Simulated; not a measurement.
# How the atoms of TiTe₂ vibrate

TiTe₂ in the trigonal space group P3̄m1, a = 3.696 Å and c = 6.446 Å. Drawn are two of the zone-centre modes. The arrows give direction and relative size of each atom's displacement. Modes computed with PBEsol by linear response (a plane-wave cutoff of 420 eV and 15 × 15 × 8 k-points), at the computed lattice constants.

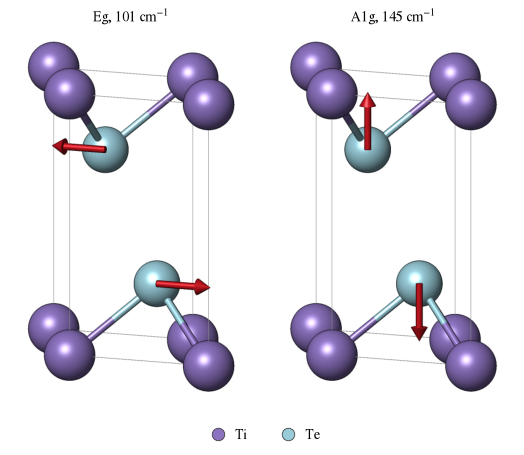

The Eg mode at 101 cm⁻¹ is twofold, so the motion can also point elsewhere; in it the Ti atom stays at rest and the Te atoms move. The A1g mode at 145 cm⁻¹: only Te atoms move.

Its layers are held together partly by dispersion forces, which PBEsol leaves out, so spacings and soft modes between them are uncertain.

Run time: 7.7 s on 1 × NVIDIA GB200 (shared by up to 2 runs) with 16 threads of Arm Neoverse V2, shared host (DFPT phonons, PBEsol, TiTe2, 3 atoms, k-mesh 15×15×8, cutoff 420 eV).
